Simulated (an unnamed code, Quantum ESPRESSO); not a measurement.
# MgO (P-6m2): zone-centre phonons, part 2 of 3

Which modes does MgO (P-6m2) have at the zone centre?

Quantum ESPRESSO 7.5; DFT LDA, scalar-relativistic, plane waves, PseudoDojo norm-conserving pseudopotentials.

So far. Step 2 (A probe with smearing): A gap of 3.0 eV opens on this mesh, so the crystal is taken as an insulator; the start stands at -9.4 GPa. Step 4 (Self-consistent run for the response): The cell stands at -0.056 GPa, close enough for phonons. The relaxed cell has a = 2.871, c = 2.624 Å (conventional setting).

**5. Zone-centre response**

At q = 0 one unit cell holds all displacements; symmetry groups them into irreducible representations that are solved one by one. The response to a field gives ε∞ and the Born charges, which polar modes need.

ph.in reads:

```
phonons
&INPUTPH
  prefix = 'x'
  outdir = './tmp'
  fildyn = 'g.dyn'
  tr2_ph = 1.0d-18
  epsil  = .true.
/
0.000000000 0.000000000 0.000000000
```

Run with:

```
> OMP_NUM_THREADS=1 mpirun -n 4 ph.x -nk 4 -in ph.in > ph.out
```

The program printed:

```text
[banners, grids, parts of the stress and lines that vanish by symmetry left out]
[banner, memory and clock lines left out]
Program PHONON v.7.5

     ./tmp/x.save/

     IMPORTANT: XC functional enforced from input :
     Exchange-correlation= PW
                           (   1   4   0   0   0   0   0)
     Any further DFT definition will be discarded
     Please, verify this is what you really want

     G-vector sticks info

     Reading collected, re-writing distributed wavefunctions in ./tmp/

     Number and degeneracy of irreps per q-point
       N         xq(1)         xq(2)         xq(3)   N irreps
       1   0.000000000   0.000000000   0.000000000       4
        2   2   1   1

     Calculation of q =    0.0000000   0.0000000   0.0000000

     phonons

     bravais-lattice index     =            0
     lattice parameter (alat)  =       5.4255  a.u.
     unit-cell volume          =     126.3986 (a.u.)^3
     number of atoms/cell      =            2
     number of atomic types    =            2
     kinetic-energy cut-off    =      84.0000  Ry
     charge density cut-off    =     336.0000  Ry
     convergence threshold     =      1.0E-18
     beta                      =       0.7000
     number of iterations used =            4
     Exchange-correlation= PW
                           (   1   4   0   0   0   0   0)

     celldm(1)=    5.42547  celldm(2)=    0.00000  celldm(3)=    0.00000
     celldm(4)=    0.00000  celldm(5)=    0.00000  celldm(6)=    0.00000

     crystal axes: (cart. coord. in units of alat)
               a(1) = (  1.0000  0.0000  0.0000 )
               a(2) = ( -0.5000  0.8660  0.0000 )
               a(3) = (  0.0000  0.0000  0.9139 )

     reciprocal axes: (cart. coord. in units 2 pi/alat)
               b(1) = (  1.0000  0.5774 -0.0000 )
               b(2) = (  0.0000  1.1547  0.0000 )
               b(3) = (  0.0000 -0.0000  1.0942 )

     Atoms inside the unit cell:

     Cartesian axes

     site n.  atom      mass           positions (alat units)
        1  Mg     24.3050   tau(    1) = (    0.00000    0.00000    0.00000  )
        2  O      15.9990   tau(    2) = (   -0.00000    0.57735    0.45695  )

     Computing dynamical matrix for
                    q = (   0.0000000   0.0000000   0.0000000 )

     13 Sym.Ops. (with q -> -q+G )

     G cutoff =  250.5272  (  13121 G-vectors)     FFT grid: ( 32, 32, 30)
     number of k points=    60
                       cart. coord. in units 2pi/alat
        k(    1) = (   0.0000000   0.0000000   0.0000000), wk =   0.0030864
        k(    2) = (   0.0000000   0.0000000   0.1367764), wk =   0.0061728
        k(    3) = (   0.0000000   0.0000000   0.2735529), wk =   0.0061728
        [... further k-points left out ...]

     PseudoPot. # 1 for Mg read from file:
     ./pseudo/Mg.upf
     Pseudo is Norm-conserving, Zval = 10.0
     Using radial grid of 1510 points,  4 beta functions with:
                l(1) =   0
                l(2) =   0
                l(3) =   1
                l(4) =   1

     PseudoPot. # 2 for O  read from file:
     ./pseudo/O.upf
     Pseudo is Norm-conserving + core correction, Zval =  6.0
     Using radial grid of  926 points,  5 beta functions with:
                l(1) =   0
                l(2) =   0
                l(3) =   1
                l(4) =   1
                l(5) =   2

     Mode symmetry, D_3h (-62m) point group:

     Electric field:
     Dielectric constant
     Born effective charges as d Force / d E

     Atomic displacements:
     There are    4 irreducible representations

     Representation     1      2 modes -  To be done

     Representation     2      2 modes -  To be done

     Representation     3      1 modes -  To be done

     Representation     4      1 modes -  To be done

     Alpha used in Ewald sum =   2.8000

     Electric Fields Calculation

      thresh= 1.000E-02 alpha_mix =  0.700 |ddv_scf|^2 =  4.120E-08

      thresh= 2.030E-05 alpha_mix =  0.700 |ddv_scf|^2 =  3.603E-10

      thresh= 1.898E-06 alpha_mix =  0.700 |ddv_scf|^2 =  2.279E-11

      thresh= 4.774E-07 alpha_mix =  0.700 |ddv_scf|^2 =  3.920E-13

      thresh= 6.261E-08 alpha_mix =  0.700 |ddv_scf|^2 =  2.319E-15

      thresh= 4.815E-09 alpha_mix =  0.700 |ddv_scf|^2 =  8.524E-18

      thresh= 2.920E-10 alpha_mix =  0.700 |ddv_scf|^2 =  3.289E-19

     End of electric fields calculation

          Dielectric constant in cartesian axis

          (       3.351598717       0.000000000       0.000000000 )
          (       0.000000000       3.351598717      -0.000000000 )
          (       0.000000000      -0.000000000       3.433841320 )

          Effective charges (d Force / dE) in cartesian axis without acoustic sum rule applied (asr)

           atom    1  Mg    Mean Z*:        2.01439
      Ex  (        1.97556       -0.00000        0.00000 )
      Ey  (        0.00000        1.97556       -0.00000 )
      Ez  (        0.00000        0.00000        2.09204 )
           atom    2  O     Mean Z*:       -2.01561
      Ex  (       -1.97528        0.00000        0.00000 )
      Ey  (        0.00000       -1.97528        0.00000 )
      Ez  (        0.00000        0.00000       -2.09627 )

          Effective charges Sum: Mean:       -0.00123
              0.00027        0.00000        0.00000
             -0.00000        0.00027        0.00000
              0.00000        0.00000       -0.00423

          Effective charges (d Force / dE) in cartesian axis with asr applied:
           atom    1  Mg    Mean Z*:        2.01500
      E*x (        1.97542       -0.00000        0.00000 )
      E*y (        0.00000        1.97542       -0.00000 )
      E*z (        0.00000        0.00000        2.09416 )
           atom    2  O     Mean Z*:       -2.01500
      E*x (       -1.97542        0.00000        0.00000 )
      E*y (       -0.00000       -1.97542        0.00000 )
      E*z (        0.00000       -0.00000       -2.09416 )

     Representation #   1 modes #   1   2

     Self-consistent Calculation

      thresh= 1.000E-02 alpha_mix =  0.700 |ddv_scf|^2 =  4.001E-06

      thresh= 2.000E-04 alpha_mix =  0.700 |ddv_scf|^2 =  2.449E-08

      thresh= 1.565E-05 alpha_mix =  0.700 |ddv_scf|^2 =  4.235E-10

      thresh= 2.058E-06 alpha_mix =  0.700 |ddv_scf|^2 =  4.930E-12

      thresh= 2.220E-07 alpha_mix =  0.700 |ddv_scf|^2 =  6.115E-15

      thresh= 7.820E-09 alpha_mix =  0.700 |ddv_scf|^2 =  1.393E-16

      thresh= 1.180E-09 alpha_mix =  0.700 |ddv_scf|^2 =  3.615E-19

     End of self-consistent calculation

     Convergence has been achieved

     Representation #   2 modes #   3   4

     Self-consistent Calculation

[...]
End of self-consistent calculation

     Convergence has been achieved

     Representation #   3 mode #   5

     Self-consistent Calculation

[...]
End of self-consistent calculation

     Convergence has been achieved

     Representation #   4 mode #   6

     Self-consistent Calculation

[...]
thresh= 4.007E-04 alpha_mix =  0.700 |ddv_scf|^2 =  1.201E-07

      thresh= 3.466E-05 alpha_mix =  0.700 |ddv_scf|^2 =  1.799E-09

      thresh= 4.241E-06 alpha_mix =  0.700 |ddv_scf|^2 =  1.685E-11

      thresh= 4.105E-07 alpha_mix =  0.700 |ddv_scf|^2 =  2.311E-14

      thresh= 1.520E-08 alpha_mix =  0.700 |ddv_scf|^2 =  4.895E-16

      thresh= 2.212E-09 alpha_mix =  0.700 |ddv_scf|^2 =  1.153E-18

      thresh= 1.074E-10 alpha_mix =  0.700 |ddv_scf|^2 =  5.475E-20

     End of self-consistent calculation

     Convergence has been achieved

     Number of q in the star =    1
     List of q in the star:
          1   0.000000000   0.000000000   0.000000000

          Dielectric constant in cartesian axis

          (       3.351598717       0.000000000       0.000000000 )
          (       0.000000000       3.351598717      -0.000000000 )
          (       0.000000000      -0.000000000       3.433841320 )

          Effective charges (d Force / dE) in cartesian axis without acoustic sum rule applied (asr)

           atom    1  Mg    Mean Z*:        2.01439
      Ex  (        1.97556       -0.00000        0.00000 )
      Ey  (        0.00000        1.97556       -0.00000 )
      Ez  (        0.00000        0.00000        2.09204 )
           atom    2  O     Mean Z*:       -2.01561
      Ex  (       -1.97528        0.00000        0.00000 )
      Ey  (        0.00000       -1.97528        0.00000 )
      Ez  (        0.00000        0.00000       -2.09627 )

          Effective charges Sum: Mean:       -0.00123
              0.00027        0.00000        0.00000
             -0.00000        0.00027        0.00000
              0.00000        0.00000       -0.00423

          Effective charges (d Force / dE) in cartesian axis with asr applied:
           atom    1  Mg    Mean Z*:        2.01500
      E*x (        1.97542       -0.00000        0.00000 )
      E*y (        0.00000        1.97542       -0.00000 )
      E*z (        0.00000        0.00000        2.09416 )
           atom    2  O     Mean Z*:       -2.01500
      E*x (       -1.97542        0.00000        0.00000 )
      E*y (       -0.00000       -1.97542        0.00000 )
      E*z (        0.00000       -0.00000       -2.09416 )

     Diagonalizing the dynamical matrix

     q = (    0.000000000   0.000000000   0.000000000 )

 **************************************************************************
     freq (    1) =       0.273289 [THz] =       9.115924 [cm-1]
     freq (    2) =       0.273289 [THz] =       9.115924 [cm-1]
     freq (    3) =       0.446511 [THz] =      14.894012 [cm-1]
     freq (    4) =      10.389948 [THz] =     346.571373 [cm-1]
     freq (    5) =      10.389948 [THz] =     346.571373 [cm-1]
     freq (    6) =      10.742496 [THz] =     358.331095 [cm-1]
 **************************************************************************

     Mode symmetry, D_3h (-62m) point group:

     freq (   1-   2) =          9.1  [cm-1]   --> E'              I+R
     freq (   3-   3) =         14.9  [cm-1]   --> A''2            I
     freq (   4-   5) =        346.6  [cm-1]   --> E'              I+R
     freq (   6-   6) =        358.3  [cm-1]   --> A''2            I
```

This step gave:

```
miss of the charge sum rule                                       : 0.004230 e
largest acoustic frequency at the zone centre before the sum rule : 14.89 cm⁻¹
highest optical zone-centre mode (no LO-TO term)                  : 358.3 cm⁻¹
lowest optical zone-centre mode                                   : 346.6 cm⁻¹
mean high-frequency dielectric constant                           : 3.379
largest Born charge in size (third of the trace)                  : 2.016 e
```

Born charge (rows field, columns displacement), before the sum rule (e), principal values of the symmetric part by kind of site:

| atom | atoms with these values | low | middle | high | mean |
| --- | --- | --- | --- | --- | --- |
| Mg1 | 1 | 1.98 | 1.98 | 2.09 | 2.01 |
| O2 | 1 | -2.10 | -1.98 | -1.98 | -2.02 |

In full for Mg1:

```
1.98 0.00 0.00
0.00 1.98 0.00
0.00 0.00 2.09
```

High-frequency dielectric tensor:

```
3.35 0.00 0.00
0.00 3.35 0.00
0.00 0.00 3.43
```

The acoustic modes at Γ come out as far as 14.9 cm⁻¹ from zero, where they should vanish, a sizeable error of basis and grid; the Born charges miss their sum rule by 0.0042 e, which is good.

**6. Zone-centre analysis**

A rigid shift of the crystal must cost nothing, but grids and finite bases break this; the acoustic sum rule is imposed before the matrix is diagonalised again. With Born charges the intensities follow, and the static dielectric tensor.

dynmat.in reads:

```
&INPUT
  fildyn = 'g.dyn'
  asr    = 'simple'
  fileig = 'dynmat.eig'
  lperm  = .true.
/
```

Run with:

```
> dynmat.x -in dynmat.in > dynmat.out
```

The program printed:

```text
[banner, memory and clock lines left out]
Program DYNMAT v.7.5

     Reading Dynamical Matrix from file g.dyn
     ...Force constants read
     ...epsilon and Z* read
     A direction for q was not specified:TO-LO splitting will be absent

     Polarizability (A^3 units)
     multiply by 0.557723 for Clausius-Mossotti correction
         3.505090    0.000000    0.000000
         0.000000    3.505090   -0.000000
         0.000000   -0.000000    3.627674

     IR activities are in (D/A)^2/amu units

# mode   [cm-1]    [THz]      IR
    1     -0.00   -0.0000    0.0000
    2     -0.00   -0.0000    0.0000
    3     -0.00   -0.0000    0.0000
    4    346.49   10.3874    9.3314
    5    346.49   10.3874    9.3314
    6    358.14   10.7367   10.4869

Electronic dielectric permittivity tensor (relative, adimensional)
         3.351599    0.000000    0.000000
         0.000000    3.351599   -0.000000
         0.000000   -0.000000    3.433841

 ... with zone-center polar mode contributions
        12.202334    0.000000    0.000000
         0.000000   12.202334    0.000000
         0.000000    0.000000   12.743847
```

Read from the output:

```
highest optical zone-centre mode (no LO-TO term) : 358.1 cm⁻¹
lowest optical zone-centre mode                  : 346.5 cm⁻¹
mean static dielectric constant                  : 12.38
```

Unit eigenvectors of the mass-weighted matrix after the sum rule; no LO-TO term. Modes at Γ, with each element's share of the kinetic energy:

| mode | frequency (cm⁻¹) | symmetry | Mg % | O % |
| --- | --- | --- | --- | --- |
| 1 | 0.0 | acoustic | 60 | 40 |
| 2 | 0.0 | acoustic | 60 | 40 |
| 3 | 0.0 | acoustic | 60 | 40 |
| 4 | 346.5 | E' | 40 | 60 |
| 5 | 346.5 | E' | 40 | 60 |
| 6 | 358.1 | A''2 | 40 | 60 |

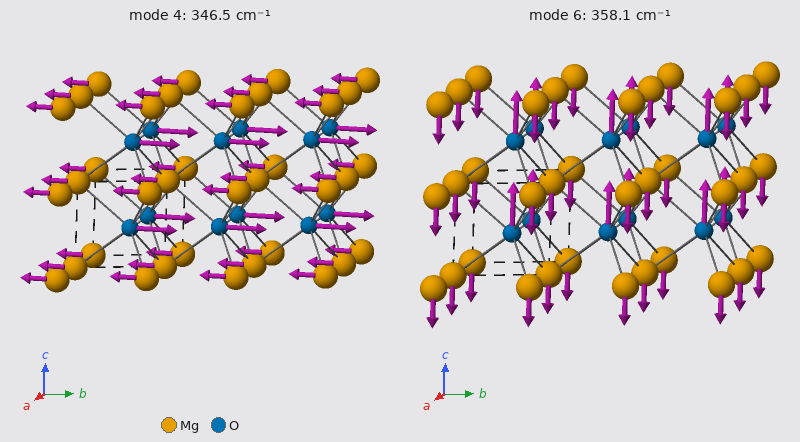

Displacement patterns of modes 4 and 6 at Γ; arrows are exaggerated. Bonds to atoms that aren't drawn are left out. 2×3×2 cells are drawn. Some periodic images of atoms are drawn too.

Degenerate modes summed, no LO-TO term. Infrared lines, with heights relative to the strongest:

| position (cm⁻¹) | lines merged | label | IR intensity, relative |
| --- | --- | --- | --- |
| 346 | 2 | E' | 100 |
| 358 | 1 | A''2 | 56 |

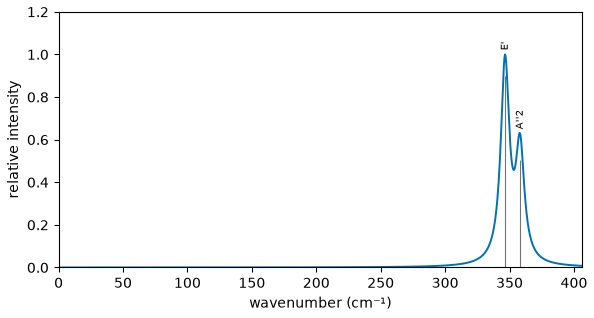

The infrared spectrum, broadened with Lorentzians of width 8 cm⁻¹; bars mark the lines.

Static dielectric tensor (ions relaxed, fixed cell):

```
12.20  0.00  0.00
 0.00 12.20  0.00
 0.00  0.00 12.74
```

The rule moves no optical mode by more than 0.2 cm⁻¹.

**7. Sum rules set otherwise: a sum rule for molecules or wires on a crystal**

This rule also removes rotations, which suits molecules and not a crystal; it is tried to see the harm.

dynmat.in reads:

```
&INPUT
  fildyn = 'g.dyn'
  asr    = 'zero-dim'
  fileig = 'dynmat.eig'
  lperm  = .true.
/
```

Run with:

```
> dynmat.x -in dynmat.in > dynmat.out
```

The program printed:

```text
[banner, memory and clock lines left out]
Program DYNMAT v.7.5

     Reading Dynamical Matrix from file g.dyn
     ...Force constants read
     ...epsilon and Z* read
     Acoustic Sum Rule: || Z*(ASR) - Z*(orig)|| =    4.025340E+00
     Acoustic Sum Rule: ||dyn(ASR) - dyn(orig)||=    2.536406E-01
     A direction for q was not specified:TO-LO splitting will be absent

     Polarizability (A^3 units)
     multiply by 0.557723 for Clausius-Mossotti correction
         3.505090    0.000000    0.000000
         0.000000    3.505090   -0.000000
         0.000000   -0.000000    3.627674

     IR activities are in (D/A)^2/amu units

# mode   [cm-1]    [THz]      IR
    1     -0.00   -0.0000    0.0000
    2     -0.00   -0.0000    0.0000
    3      0.00    0.0000    0.0000
    4      0.00    0.0000    0.0000
    5      0.00    0.0000    0.0000
    6    351.22   10.5294    9.7764

Electronic dielectric permittivity tensor (relative, adimensional)
         3.351599    0.000000    0.000000
         0.000000    3.351599   -0.000000
         0.000000   -0.000000    3.433841

 ... with zone-center polar mode contributions
         3.351599   -0.000000   -0.000000
        -0.000000    8.647696    4.443595
        -0.000000    4.443595    7.162159
```

The program raised no error, yet the settings are not those of a careful run.

The fault: a sum rule for molecules or wires on a crystal; 2 optical modes are projected out to zero frequency, as if they were rotations, and the static dielectric tensor is spoilt.

For a crystal the rule has to be 'simple' or 'crystal'.

Zone-centre frequencies as printed; negative means imaginary. Modes:

| mode | frequency (cm⁻¹) |
| --- | --- |
| 1 | 0 |
| 2 | 0 |
| 3 | 0 |
| 4 | 0 |
| 5 | 0 |
| 6 | 351.2 |

**8. Sum rules set otherwise (asr crystal)**

The rule can be imposed in more than one way; the choices should agree where the raw error is small.

dynmat.in reads:

```
&INPUT
  fildyn = 'g.dyn'
  asr    = 'crystal'
  fileig = 'dynmat.eig'
  lperm  = .true.
/
```

Run with:

```
> dynmat.x -in dynmat.in > dynmat.out
```

The program printed:

```text
[banner, memory and clock lines left out]
Program DYNMAT v.7.5

     Reading Dynamical Matrix from file g.dyn
     ...Force constants read
     ...epsilon and Z* read
     Acoustic Sum Rule: || Z*(ASR) - Z*(orig)|| =    3.003144E-03
     Acoustic Sum Rule: ||dyn(ASR) - dyn(orig)||=    6.896370E-04
     A direction for q was not specified:TO-LO splitting will be absent

     Polarizability (A^3 units)
     multiply by 0.557723 for Clausius-Mossotti correction
         3.505090    0.000000    0.000000
         0.000000    3.505090   -0.000000
         0.000000   -0.000000    3.627674

     IR activities are in (D/A)^2/amu units

# mode   [cm-1]    [THz]      IR
    1     -0.00   -0.0000    0.0000
    2      0.00    0.0000    0.0000
    3      0.00    0.0000    0.0000
    4    346.61   10.3912    9.3314
    5    346.61   10.3912    9.3314
    6    358.46   10.7464   10.4869

Electronic dielectric permittivity tensor (relative, adimensional)
         3.351599    0.000000    0.000000
         0.000000    3.351599   -0.000000
         0.000000   -0.000000    3.433841

 ... with zone-center polar mode contributions
        12.195938    0.000000    0.000000
         0.000000   12.195938    0.000000
         0.000000    0.000000   12.727037
```

Read from the output:

| Quantity | Value |
| --- | --- |
| highest optical zone-centre mode (no LO-TO term) | 358.5 cm⁻¹ |
| lowest optical zone-centre mode | 346.6 cm⁻¹ |
| mean static dielectric constant | 12.37 |

Zone-centre frequencies as printed; negative means imaginary. Modes:

| mode | frequency (cm⁻¹) |
| --- | --- |
| 1 | 0 |
| 2 | 0 |
| 3 | 0 |
| 4 | 346.6 |
| 5 | 346.6 |
| 6 | 358.5 |

Against the first rule no mode moves by more than 0.4 cm⁻¹.

**9. The LO-TO splitting (1 0 0)**

A longitudinal polar mode sets up a macroscopic field that stiffens it; the term hangs on the direction from which q goes to zero.

dynmat.in reads:

```
&INPUT
  fildyn = 'g.dyn'
  asr    = 'simple'
  fileig = 'dynmat.eig'
  q(1)   = 1.0
  q(2)   = 0.0
  q(3)   = 0.0
/
```

Run with:

```
> dynmat.x -in dynmat.in > dynmat.out
```

The program printed:

```text
[banner, memory and clock lines left out]
Program DYNMAT v.7.5

     Reading Dynamical Matrix from file g.dyn
     ...Force constants read
     ...epsilon and Z* read

     Polarizability (A^3 units)
     multiply by 0.557723 for Clausius-Mossotti correction
         3.505090    0.000000    0.000000
         0.000000    3.505090   -0.000000
         0.000000   -0.000000    3.627674

     IR activities are in (D/A)^2/amu units

# mode   [cm-1]    [THz]      IR
    1     -0.00   -0.0000    0.0000
    2     -0.00   -0.0000    0.0000
    3     -0.00   -0.0000    0.0000
    4    346.49   10.3874    9.3314
    5    358.14   10.7367   10.4869
    6    661.12   19.8200    9.3314
```

Read from the output:

- highest mode moved by the LO-TO term: 661.1 cm⁻¹

Zone-centre frequencies as printed; negative means imaginary. Modes:

| mode | frequency (cm⁻¹) |
| --- | --- |
| 1 | 0 |
| 2 | 0 |
| 3 | 0 |
| 4 | 346.5 |
| 5 | 358.1 |
| 6 | 661.1 |

The field moves one mode, from 346 to 661 cm⁻¹; the others stay.

**10. Modes along a direction of q (0 0 1)**

dynmat.in reads:

```
&INPUT
  fildyn = 'g.dyn'
  asr    = 'simple'
  fileig = 'dynmat.eig'
  q(1)   = 0.0
  q(2)   = 0.0
  q(3)   = 1.0
/
```

Run with:

```
> dynmat.x -in dynmat.in > dynmat.out
```

The program printed:

```text
[banner, memory and clock lines left out]
Program DYNMAT v.7.5

     Reading Dynamical Matrix from file g.dyn
     ...Force constants read
     ...epsilon and Z* read

     Polarizability (A^3 units)
     multiply by 0.557723 for Clausius-Mossotti correction
         3.505090    0.000000    0.000000
         0.000000    3.505090   -0.000000
         0.000000   -0.000000    3.627674

     IR activities are in (D/A)^2/amu units

# mode   [cm-1]    [THz]      IR
    1     -0.00   -0.0000    0.0000
    2     -0.00   -0.0000    0.0000
    3     -0.00   -0.0000    0.0000
    4    346.49   10.3874    9.3314
    5    346.49   10.3874    9.3314
    6    689.94   20.6839   10.4869
```

This step gave:

```yaml
highest_mode_moved_by_the_lo_to_term: 689.9 cm⁻¹
```

Zone-centre frequencies as printed; negative means imaginary. Modes:

| mode | frequency (cm⁻¹) |
| --- | --- |
| 1 | 0 |
| 2 | 0 |
| 3 | 0 |
| 4 | 346.5 |
| 5 | 346.5 |
| 6 | 689.9 |

The field moves one mode, from 358 to 690 cm⁻¹; the others stay.

[end of part 2 of 3]

[Host names and launcher messages were left out of these logs when they were recorded.]

[Logs are printed without paths, hosts, clocks, repeated set-up lines and the standing remarks that a program may print on its own settings, such as how far it seeks lower states.]

[Hosts, paths, dates, database ids (printed as entryN), source tags and the programs' standing remarks are cut or masked in the printed files.]
